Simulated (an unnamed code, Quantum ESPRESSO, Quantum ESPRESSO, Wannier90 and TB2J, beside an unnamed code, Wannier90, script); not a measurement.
**TB2J couplings of MnPd against the force theorem without a model**

Aim: the exchange couplings of MnPd from a Wannier model by TB2J, checked against a sum over the plane-wave states themselves.

Calculated with Quantum ESPRESSO, Wannier90 and TB2J, beside the unnamed code; PBE, plane waves, collinear spins.

In doubt: a PseudoDojo file used here is known to give poor structures and forces, which bears on pressures, cells, forces and phonons.

## Step 1: Set-up

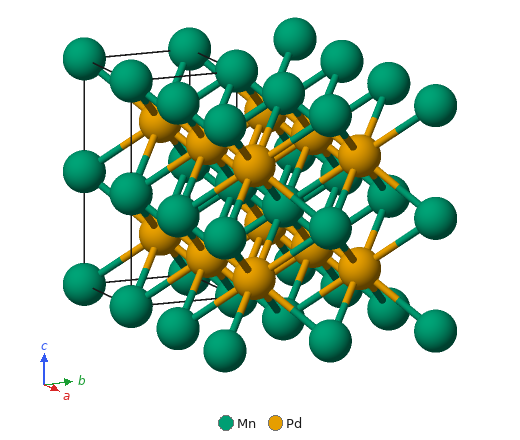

The cell as given, slightly off an axis (manganese teal, palladium orange). 3×2×1 cells are drawn. Some periodic images of atoms are drawn too.

The cell is taken from the Materials Project. The cell comes from a database of computed structures and need not be a phase that has been made.

## Step 2: The magnetic state

Isotropic couplings come from the two spin channels of a collinear state, so this run has no spin–orbit coupling. It also sets the energy scale for the windows.

Starting order: signs +− on the magnetic atoms.

scf.in

```
&control
  calculation = 'scf', prefix = 'w', outdir = './tmp', pseudo_dir = './pseudo'
/
&system
  ibrav = 0, nat = 4, ntyp = 3
  ecutwfc = 72
  occupations = 'smearing', smearing = 'fd', degauss = 0.003675
  nbnd = 55
  nspin = 2
  starting_magnetization(1) = 0.350
  starting_magnetization(2) = -0.350
/
&electrons
  conv_thr = 1e-09, mixing_beta = 0.4, mixing_mode = 'plain', electron_maxstep = 100
/
CELL_PARAMETERS angstrom
 3.11012508 0.00000000 0.00000000
 0.00000000 3.11012508 0.00000000
 0.00000000 0.00000000 6.22025016
ATOMIC_SPECIES
 Mn1 1.0 Mn.upf
 Mn2 1.0 Mn.upf
 Pd 1.0 Pd.upf
ATOMIC_POSITIONS crystal
 Mn1 0.00000000 0.00000000 0.00000000
 Mn2 0.00000000 0.00000000 0.50000000
 Pd 0.50000000 0.50000000 0.25000000
 Pd 0.50000000 0.50000000 0.75000000
K_POINTS automatic
 6 6 3 0 0 0
```

Command:

```sh
$ OMP_NUM_THREADS=1 mpirun -n 4 pw.x -nk 4 -in scf.in > scf.out
```

What it wrote:

```text
[excerpt: banner, timings and solver notes left out]
Program PWSCF v.7.5 starts
     bravais-lattice index     =            0
     lattice parameter (alat)  =       5.8773  a.u.
     unit-cell volume          =     406.0319 (a.u.)^3
     number of atoms/cell      =            4
     number of atomic types    =            3
     number of electrons       =        66.00
     number of Kohn-Sham states=           55
     kinetic-energy cutoff     =      72.0000  Ry
     charge density cutoff     =     288.0000  Ry
     scf convergence threshold =      1.0E-09
     mixing beta               =       0.4000
     number of iterations used =            8  plain     mixing
     Exchange-correlation= PBE
                           (   1   4   3   4   0   0   0)
     celldm(1)=   5.877285  celldm(2)=   0.000000  celldm(3)=   0.000000
     celldm(4)=   0.000000  celldm(5)=   0.000000  celldm(6)=   0.000000
     crystal axes: (cart. coord. in units of alat)
               a(1) = (   1.000000   0.000000   0.000000 )
               a(2) = (   0.000000   1.000000   0.000000 )
               a(3) = (   0.000000   0.000000   2.000000 )
     reciprocal axes: (cart. coord. in units 2 pi/alat)
               b(1) = (  1.000000  0.000000  0.000000 )
               b(2) = (  0.000000  1.000000  0.000000 )
               b(3) = (  0.000000  0.000000  0.500000 )
     PseudoPot. # 1 for Mn read from file:
     ./pseudo/Mn.upf
     Pseudo is Norm-conserving + core correction, Zval = 15.0
     Generated using ONCVPSP code by D. R. Hamann
     PseudoPot. # 2 for Mn read from file:
     ./pseudo/Mn.upf
     Pseudo is Norm-conserving + core correction, Zval = 15.0
     Generated using ONCVPSP code by D. R. Hamann
     PseudoPot. # 3 for Pd read from file:
     ./pseudo/Pd.upf
     Pseudo is Norm-conserving + core correction, Zval = 18.0
     Generated using ONCVPSP code by D. R. Hamann
     atomic species   valence    mass     pseudopotential
     Mn1              15.00     1.00000     Mn( 1.00)
     Mn2              15.00     1.00000     Mn( 1.00)
     Pd               18.00     1.00000     Pd( 1.00)
     Starting magnetic structure
     atomic species   magnetization
     Mn1             0.350
     Mn2            -0.350
     Pd              0.000
[... cut ...]
    14.2819  14.6297  14.7254  15.3055  15.3821  15.7404  15.8739  16.8528
    17.0681  17.2711  18.8750  19.1659  19.6566  20.2414  21.2313  21.3705
    25.0780  25.0989  26.0831  26.1094  26.2572  26.2897  29.1683  29.5548
    30.3148  30.9503  32.8974  33.9378  38.8307  39.2069  41.6604
          k =-0.5000-0.5000 0.0000 (  4272 PWs)   bands (ev):
   -67.4093 -67.4063 -63.9477 -59.9796 -33.2023 -33.2023 -33.1872 -33.1655
   -33.1655 -33.1317 -32.8620 -32.7768 -32.7768 -28.6465 -28.5934 -28.5934
    11.8333  12.3217  12.9253  12.9253  12.9283  13.2050  13.2050  14.6428
    14.9321  14.9321  15.4375  15.5520  15.8626  15.8896  15.9099  17.0536
    17.4482  17.4482  18.5953  18.5953  19.3966  19.9832  23.3461  23.6904
    24.9865  24.9865  25.2475  25.2817  25.3220  25.3419  25.3419  25.5143
    31.8509  31.8509  32.8736  34.7397  38.5195  38.5195  39.4129
          k =-0.5000-0.5000 0.1667 (  4200 PWs)   bands (ev):
   -67.4084 -67.4069 -63.9477 -59.9796 -33.1989 -33.1989 -33.1733 -33.1690
   -33.1690 -33.1455 -32.8616 -32.7763 -32.7763 -28.6461 -28.5930 -28.5930
    12.0602  12.6580  12.6866  12.9519  12.9519  13.2926  13.2926  14.1475
    14.7745  14.7745  15.4569  15.5597  15.7228  15.8746  15.8982  16.9157
    16.9157  17.2137  19.3460  19.9575  19.9575  19.9913  22.4806  22.4806
    23.1458  23.4704  24.4830  24.6325  27.4289  28.0253  28.0253  28.0800
    30.6049  30.6049  30.6259  32.0186  39.9066  39.9066  42.2163
     the Fermi energy is    17.1552 ev
!    total energy              =    -977.66302393 Ry
     estimated scf accuracy    <          5.8E-10 Ry
     smearing contrib. (-TS)   =      -0.00238478 Ry
     internal energy E=F+TS    =    -977.66063915 Ry
     The total energy is F=E-TS. E is the sum of the following terms:
     one-electron contribution =    -360.34946444 Ry
     hartree contribution      =     218.22040599 Ry
     xc contribution           =    -158.10250567 Ry
     ewald contribution        =    -677.42907503 Ry
     total magnetization       =     0.00 Bohr mag/cell
     absolute magnetization    =     8.49 Bohr mag/cell
     convergence has been achieved in  14 iterations
     XML data file, charge density, pseudopotentials, collected wavefunctions
     Called by init_run:
     Called by electrons:
     Called by c_bands:
     Called by *egterg:
     Called by h_psi:
                                        0.00s GPU  (     455 calls)
     General routines
     Parallel routines
=------------------------------------------------------------------------------=
   JOB DONE.
=------------------------------------------------------------------------------=
=------------------------------------------------------------------------------=
   JOB DONE.
=------------------------------------------------------------------------------=
```

Elapsed: 24 s, on 4 MPI ranks of Intel Xeon Platinum 8559C (Emerald Rapids), shared host.

Read from the output:

- Fermi energy: 17.16 eV
- magnetization: 0 μB
- absolute magnetization: 8.49 μB

Spin moment in the sphere by atom:

| atom | spin moment in the sphere (μB) |
| --- | --- |
| Mn1 | 3.95 |
| Mn2 | -3.95 |
| Pd3 | 0.00 |
| Pd4 | 0.00 |

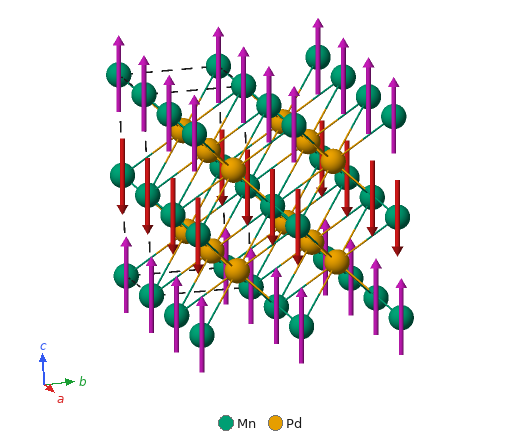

Spin moment in the sphere as arrows, the longest 3.95 μB. Up and down stand for the sign. Arrows give size and sign along the axis of quantisation, drawn up and down the page. The two directions have two colours. 3×2×1 cells are drawn. Some periodic images of atoms are drawn too.

The run ends antiferromagnetic, in the typed pattern.

## Step 3: Non-self-consistent run

This interface needs every point of a uniform mesh, without symmetry, and many empty states for the outer window.

nscf.in

```
&control
  calculation = 'nscf', prefix = 'w', outdir = './tmp', pseudo_dir = './pseudo', verbosity = 'low'
/
&system
  ibrav = 0, nat = 4, ntyp = 3
  ecutwfc = 72
  occupations = 'smearing', smearing = 'fd', degauss = 0.003675
  nbnd = 90
  nspin = 2
  starting_magnetization(1) = 0.350
  starting_magnetization(2) = -0.350
  nosym = .true., noinv = .true.
/
&electrons
  conv_thr = 1e-09, mixing_beta = 0.4, mixing_mode = 'plain', electron_maxstep = 100, diago_full_acc = .true.
/
CELL_PARAMETERS angstrom
 3.11012508 0.00000000 0.00000000
 0.00000000 3.11012508 0.00000000
 0.00000000 0.00000000 6.22025016
ATOMIC_SPECIES
 Mn1 1.0 Mn.upf
 Mn2 1.0 Mn.upf
 Pd 1.0 Pd.upf
ATOMIC_POSITIONS crystal
 Mn1 0.00000000 0.00000000 0.00000000
 Mn2 0.00000000 0.00000000 0.50000000
 Pd 0.50000000 0.50000000 0.25000000
 Pd 0.50000000 0.50000000 0.75000000
K_POINTS crystal
48
 0.0000000000 0.0000000000 0.0000000000 0.02083333
 0.0000000000 0.0000000000 0.3333333333 0.02083333
 0.0000000000 0.0000000000 0.6666666667 0.02083333
 ... (the rest of the uniform mesh)
```

Command:

```sh
$ OMP_NUM_THREADS=1 mpirun -n 4 pw.x -nk 4 -in nscf.in > nscf.out
```

What it wrote:

```text
[excerpt: banner, timings and solver notes left out]
[banner, memory and clock lines left out]
     bravais-lattice index     =            0
     lattice parameter (alat)  =       5.8773  a.u.
     unit-cell volume          =     406.0319 (a.u.)^3
     number of atoms/cell      =            4
     number of atomic types    =            3
     number of electrons       =        66.00
     number of Kohn-Sham states=           90
     kinetic-energy cutoff     =      72.0000  Ry
     charge density cutoff     =     288.0000  Ry
[...]
39.1821  39.9537  43.3108  44.0339  44.1477  44.6681  45.2726  45.5189
    45.9908  47.0511  47.3098  48.4939  49.0285  49.2282  49.6935  50.0509
    51.1470  52.7399  54.3978  54.4797  56.2626  56.3170  57.7710  58.4155
    58.7493  59.7229  60.1137  60.4009  60.4251  61.0769  61.2974  61.3434
    62.3366  63.6719
     the Fermi energy is    17.1274 ev
     (compare with:    17.1552 eV, computed in scf)
     XML data file, pseudopotentials, collected wavefunctions
                                        0.00s GPU  (     947 calls)
                                        0.00s GPU  (     947 calls)
```

Run time: 62 s. Hardware: 4 MPI ranks; 4.1 min of CPU time.

## Step 4: The interface to Wannier90, spin up

Overlaps and projections are written for Wannier90; the same call with spin_component = 'down' serves the other channel.

pw2wan.in

```
&inputpp
  outdir = './tmp', prefix = 'w', seedname = 'w_up'
  write_mmn = .true., write_amn = .true., spin_component = 'up'
/
```

Command:

```sh
$ OMP_NUM_THREADS=1 mpirun -n 4 pw2wannier90.x -in pw2wan.in > pw2wannier90_up.out
```

What it wrote:

```text
[excerpt: banner, timings and solver notes left out]
[banner, memory and clock lines left out]
     Reading nscf_save data
     ./tmp/w.save/
     IMPORTANT: XC functional enforced from input :
     Exchange-correlation= PBE
                           (   1   4   3   4   0   0   0)
     Any further DFT definition will be discarded
     Please, verify this is what you really want
     Reading collected, re-writing distributed wavefunctions
      Spin CASE ( up )
  Wannier mode is: standalone
  -----------------
  *** Reading nnkp
  -----------------
[...]
[... cut ...]
    0.500000    0.500000    1.500000  2  4  1    1.000000
    0.500000    0.500000    1.500000  2  5  1    1.000000
  Reading data about k-point neighbours
  All neighbours are found
  Opening pp-files
  *** Compute  A projections
  Number of local k points =       96
  AMN calculated
  ---------------
  *** Compute  M
  ---------------
  Number of local k points =       96
  MMN calculated
  *** Orbital terms are not computed
  *** SHC terms are not computed
  ----------------
  *** Write bands
  ----------------
  *** Plot info is not printed
  *** Parity info is not printed
  ------------
  *** Stop pp
  ------------
     Internal routines:
     Internal routines:
```

Run time: 14 s. Hardware: 4 MPI ranks.

## Step 5: Wannier90, spin up

The subspace is chosen for smoothness across the zone with the frozen states kept; with no localisation steps the functions are the projections of the trial orbitals on that subspace.

w_up.win

```
num_wann = 36
num_bands = 74
exclude_bands = 1-16
dis_win_max = 60.37
dis_froz_max = 19.16
dis_num_iter = 100
dis_conv_tol = 1e-7
dis_mix_ratio = 0.8
num_iter = 0
conv_tol = 1e-6
conv_window = 4
num_print_cycles = 50
guiding_centres = true
write_hr = true
write_xyz = true
begin projections
f=0.000000,0.000000,0.000000:s;p;d
f=0.000000,0.000000,0.500000:s;p;d
f=0.500000,0.500000,0.250000:s;p;d
f=0.500000,0.500000,0.750000:s;p;d
end projections
begin unit_cell_cart
ang
 3.11012508 0.00000000 0.00000000
 0.00000000 3.11012508 0.00000000
 0.00000000 0.00000000 6.22025016
end unit_cell_cart
begin atoms_frac
Mn 0.00000000 0.00000000 0.00000000
Mn 0.00000000 0.00000000 0.50000000
Pd 0.50000000 0.50000000 0.25000000
Pd 0.50000000 0.50000000 0.75000000
end atoms_frac
mp_grid = 4 4 3
begin kpoints
 0.0000000000 0.0000000000 0.0000000000
 0.0000000000 0.0000000000 0.3333333333
 0.0000000000 0.0000000000 0.6666666667
 ... (the rest of the uniform mesh)
end kpoints
```

Command:

```sh
$ OMP_NUM_THREADS=1 mpirun -n 4 wannier90.x w_up > wannier90_up.out
```

What it wrote:

```text
[excerpt: banners, tables of k-points and intermediate centres left out]
                                    SYSTEM
                                    ------
                              Lattice Vectors (Ang)
                    a_1     3.110125   0.000000   0.000000
                    a_2     0.000000   3.110125   0.000000
                    a_3     0.000000   0.000000   6.220250
                   Unit Cell Volume:      60.16772  (Ang^3)
                        Reciprocal-Space Vectors (Ang^-1)
                    b_1     2.020236   0.000000   0.000000
[...]
 All done: wannier90 exiting
```

Read from the output:

* gauge-invariant spread: 23.88 Å²
* diagonal spread: 1.21e-4 Å²
* off-diagonal spread: 18.18 Å²
* total spread: 42.06 Å²

Interpolated by postw90 (geninterp) along a path through the zone, the model misses the run's bands near the Fermi energy by 16 meV r.m.s. (149 meV at most).

## Step 6: Wannier90, spin down

w_dn.win is the same file as w_up.win; the overlaps are those of the other spin channel.

Command:

```sh
$ OMP_NUM_THREADS=1 mpirun -n 4 wannier90.x w_dn > wannier90_dn.out
```

What it wrote:

```text
[excerpt: banners, tables of k-points and intermediate centres left out]
                                    SYSTEM
                                    ------
                              Lattice Vectors (Ang)
                    a_1     3.110125   0.000000   0.000000
                    a_2     0.000000   3.110125   0.000000
                    a_3     0.000000   0.000000   6.220250
                   Unit Cell Volume:      60.16772  (Ang^3)
                        Reciprocal-Space Vectors (Ang^-1)
                    b_1     2.020236   0.000000   0.000000
[...]
 All done: wannier90 exiting
```

This step gave:

| Quantity | Value |
| --- | --- |
| gauge-invariant spread | 23.88 Å² |
| diagonal spread | 1.21e-4 Å² |
| off-diagonal spread | 18.18 Å² |
| total spread | 42.06 Å² |

Interpolated by postw90 (geninterp) along a path through the zone, the model misses the run's bands near the Fermi energy by 16 meV r.m.s. (149 meV at most).

[end of part 1 of 2]

[Logs and program files are shortened in this print: banners, set-up blocks, solver, clock and traceback lines can be left out without a mark of their own.]

[Logs are printed without paths, hosts, clocks, repeated set-up lines and the standing remarks that a program may print on its own settings, such as how far it seeks lower states.]

[Hosts, paths, dates, database ids (printed as entryN), source tags and the programs' standing remarks are cut or masked in the printed files.]

[Where a cell is said to come from a database of computed structures, the database is the Materials Project.]

[Lattice constants of own cells that a recipe calls measured were typed without a cited source.]
